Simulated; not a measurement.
**AlNH3 (quartet): one geometry, many settings at distance Al1–H4 along a hydrogen transfer = 1.695 Å**

Aim: run AlNH3 (quartet) at one geometry under a spread of methods and options, and see what each costs and gives.

The runs use an electronic-structure code, Gaussian basis; the settings change from run to run.

13 further runs of the same task are left out: 9 for a known fault of the program, 4 that didn't finish.

**1. The system**

The geometry derives from fragments relaxed apart (PBE0/def2-TZVP) and kept rigid, so it is no stationary point. A hydrogen atom is moved between rigid fragments.

5 atoms, charge 0, spin multiplicity 4.

Atoms are counted from 1 here; the program's logs count them from 0.

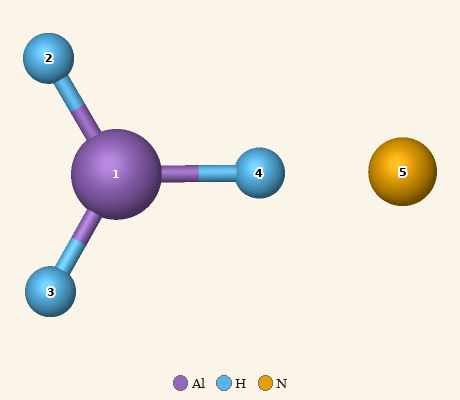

The geometry (aluminium purple, hydrogen blue, nitrogen amber); atoms are numbered from 1 in the order of the file.

Geometry (Å):

| atom | x (Å) | y (Å) | z (Å) |
| --- | --- | --- | --- |
| Al1 | -1.0817 | 0.0000 | 0.0000 |
| H2 | -1.8746 | 1.3734 | 0.0000 |
| H3 | -1.8746 | -1.3734 | 0.0000 |
| H4 | 0.6133 | 0.0000 | 0.0000 |
| N5 | 2.3093 | 0.0000 | 0.0000 |

**2. MP2 on ROHF/STO-3G**

Contents of in.yaml:

```yaml
crystal:
  periodic: [false, false, false]
  atoms:
    - {symbol: Al, position_ang: [-1.081675, 0.000000, 0.000000]}
    - {symbol: H, position_ang: [-1.874599, 1.373384, 0.000000]}
    - {symbol: H, position_ang: [-1.874599, -1.373384, 0.000000]}
    - {symbol: H, position_ang: [0.613325, 0.000000, 0.000000]}
    - {symbol: N, position_ang: [2.309325, 0.000000, 0.000000]}
basis:
  gaussian: {orbitals: STO-3G}
magnetization: {spin_polarized: false, initial_magnetization: 3}
correlation: {method: mp2, electrons: valence}
```

Started as:

```
dft run in.yaml --threads 1 --pin off --events-out ev --progress --plain --max-ram 2393MiB
```

Output:

```text
Functional definition: HF
  name "HF"
  cite "Fock, Z. Phys. 61, 126 (1930) doi:10.1007/BF01340294"
  parent pbe
  exchange = exact_x
  correlation = 0
190 factors; integrals over basis functions are off by at most 3.9e-5 eV
mean field evaluation 1: about -8008.5171 eV, gradient 1.3e1 eV
mean field evaluation 2: about -8008.5511 eV, gradient 1.3e1 eV
mean field evaluation 4: about -8010.9235 eV, gradient 1.2e0 eV
mean field evaluation 8: about -8010.9342 eV, gradient 2.8e-4 eV
mean field -8010.93418205 eV, -294.3964011840 hartree, gradient 1.3e-6 eV, S^2 3.750000; 0 other end points of the search recorded, 0 dependent functions left out
mean field evaluation 16: about -8010.9558 eV, gradient 1.3e0 eV
6 core orbitals not correlated: weight in the atoms' cores, before any rotation towards them, 0.999 or more for the frozen orbitals, at most 0.000 for the correlated occupied ones
reference -8010.93418205 eV, -294.3964011840 hartree; 7, 4 occupied and 4, 7 virtual orbitals, 190 factors
second order -1.05914261 eV of doubles, -0.01999239 eV of singles
Total energy: -8012.01331704 eV, -294.4360586636 hartree
```

Wall time 0.09 s (1 thread of Arm Neoverse V2, shared host).

**3. MP2 on ROHF/cc-pVDZ**

in.yaml, as its differences from that of step 2:

```diff
@@ -9,4 +9,5 @@
 basis:
-  gaussian: {orbitals: STO-3G}
+  gaussian: {orbitals: cc-pVDZ, fitting: {mean_field: def2-universal-jkfit}}
 magnetization: {spin_polarized: false, initial_magnetization: 3}
 correlation: {method: mp2, electrons: valence}
+output: {forces: true}
```

The command is unchanged.

Output, cut to the lines that bear on the results:

```text
Functional definition: HF
  name "HF"
  cite "Fock, Z. Phys. 61, 126 (1930) doi:10.1007/BF01340294"
  parent pbe
[...]
259 factors; integrals over basis functions are off by at most 4.1e-1 eV
[...]
mean field -8108.71983480 eV, -297.9899576413 hartree, gradient 1.0e-6 eV, S^2 3.750000; 0 other end points of the search recorded, 0 dependent functions left out
6 core orbitals not correlated: weight in the atoms' cores, before any rotation towards them, 1.000 or more for the frozen orbitals, at most 0.000 for the correlated occupied ones
reference -8108.71983480 eV, -297.9899576413 hartree; 7, 4 occupied and 34, 37 virtual orbitals, 259 factors
second order -4.22050278 eV of doubles, -0.07094105 eV of singles
[...]
Total energy: -8113.01127863 eV, -298.1476652929 hartree
Atom 0 at    -1.081675     0.000000     0.000000 Å, force     0.817149     0.000000     0.000000 eV/Å
Atom 1 at    -1.874599     1.373384     0.000000 Å, force    -0.003082     0.000722     0.000000 eV/Å
Atom 2 at    -1.874599    -1.373384     0.000000 Å, force    -0.003082    -0.000722    -0.000000 eV/Å
Atom 3 at     0.613325     0.000000     0.000000 Å, force    -2.098663    -0.000000    -0.000000 eV/Å
Atom 4 at     2.309325     0.000000     0.000000 Å, force     1.287678     0.000000    -0.000000 eV/Å
Dipole moment:    -0.045591     0.000000    -0.000000 e Å
```

Wall time 0.3 s (1 thread of Arm Neoverse V2, shared host).

**4. BCCD(T) on UHF/cc-pVDZ**

in.yaml, as its differences from that of step 3:

```diff
@@ -9,5 +9,7 @@
 basis:
-  gaussian: {orbitals: cc-pVDZ, fitting: {mean_field: def2-universal-jkfit}}
-magnetization: {spin_polarized: false, initial_magnetization: 3}
-correlation: {method: mp2, electrons: valence}
+  gaussian: {orbitals: cc-pVDZ}
+magnetization: {spin_polarized: true, initial_magnetization: 3}
+hamiltonian: {pseudopotentials: {relativity: scalar}}
+correlation: {method: bccd_t, electrons: valence}
+scf: {lower_state_search: off}
 output: {forces: true}
```

The command is unchanged.

Output, cut to the lines that bear on the results:

```text
Functional definition: HF
  name "HF"
  cite "Fock, Z. Phys. 61, 126 (1930) doi:10.1007/BF01340294"
  parent pbe
[...]
446 factors; integrals over basis functions are off by at most 2.2e-3 eV
[...]
mean field -8120.33711587 eV, -298.4168848459 hartree, gradient 7.7e-6 eV, S^2 3.764728; 0 other end points of the search recorded, 0 dependent functions left out
6 core orbitals not correlated: weight in the atoms' cores, before any rotation towards them, 1.000 or more for the frozen orbitals, at most 0.000 for the correlated occupied ones
reference -8120.33711587 eV, -298.4168848459 hartree; 7, 4 occupied and 34, 37 virtual orbitals, 446 factors
second order -4.20134302 eV of doubles, -0.00000000 eV of singles
cycle   1  -5.02547448 eV  change   -8.2e-1 eV  update   6.2e-2
[...]
cycle  13  -5.31328935 eV  change   -6.6e-8 eV  update   1.6e-6
perturbative correction -0.07264337 eV, -0.0026695946 hartree
[...]
Total energy: -8125.72304859 eV, -298.6148142227 hartree
Relativity: scalar
Atom 0 at    -1.081675     0.000000     0.000000 Å, force     0.734801    -0.000000    -0.000000 eV/Å
Atom 1 at    -1.874599     1.373384     0.000000 Å, force    -0.026935     0.040871     0.000000 eV/Å
Atom 2 at    -1.874599    -1.373384     0.000000 Å, force    -0.026935    -0.040871    -0.000000 eV/Å
Atom 3 at     0.613325     0.000000     0.000000 Å, force    -1.805795    -0.000000    -0.000000 eV/Å
Atom 4 at     2.309325     0.000000     0.000000 Å, force     1.124864     0.000000     0.000000 eV/Å
Dipole moment:    -0.049769     0.000000     0.000000 e Å
Checks for a lower state left out: starts, cluster_reference, orbital_swaps, neighbouring_geometries, increment
```

It took 3.6 s on 1 thread of Arm Neoverse V2, shared host.

From the report: ⟨S²⟩ of the determinant 3.765 (pure quartet: 3.75); correlation -5.3859 eV; largest double amplitude 0.04.

**5. All runs side by side**

Where basis and cores are those of an earlier UCCSDT(Q)/cc-pVDZ run (-8114.2508 eV), and the state is the same kind, the miss against it is given.

| level | correlated | functions | energy (eV) | from UCCSDT(Q) (meV) | time |
| --- | --- | --- | --- | --- | --- |
| MP2 on ROHF/STO-3G | valence | 17 | -8012.0133 |  | 0.09 s |
| MP2 on ROHF/cc-pVDZ | valence | 47 | -8113.0113 | 1239.5 | 0.3 s |
| BCCD(T) on UHF/cc-pVDZ (relativity set) | valence | 47 | -8125.7230 |  | 3.6 s |

**6. Summary of results**

| quantity | value |
| --- | --- |
| runs | 3 |
| quickest | MP2 on ROHF/STO-3G, 0.09 s |
| slowest | BCCD(T) on UHF/cc-pVDZ (relativity set), 3.6 s |

In words: Total energies in different bases, with other cores or another treatment of relativity can't be set against each other. BCCD(T) on UHF/cc-pVDZ (relativity set) took 40 times as long as MP2 on ROHF/STO-3G; the jobs differ in more than the method.
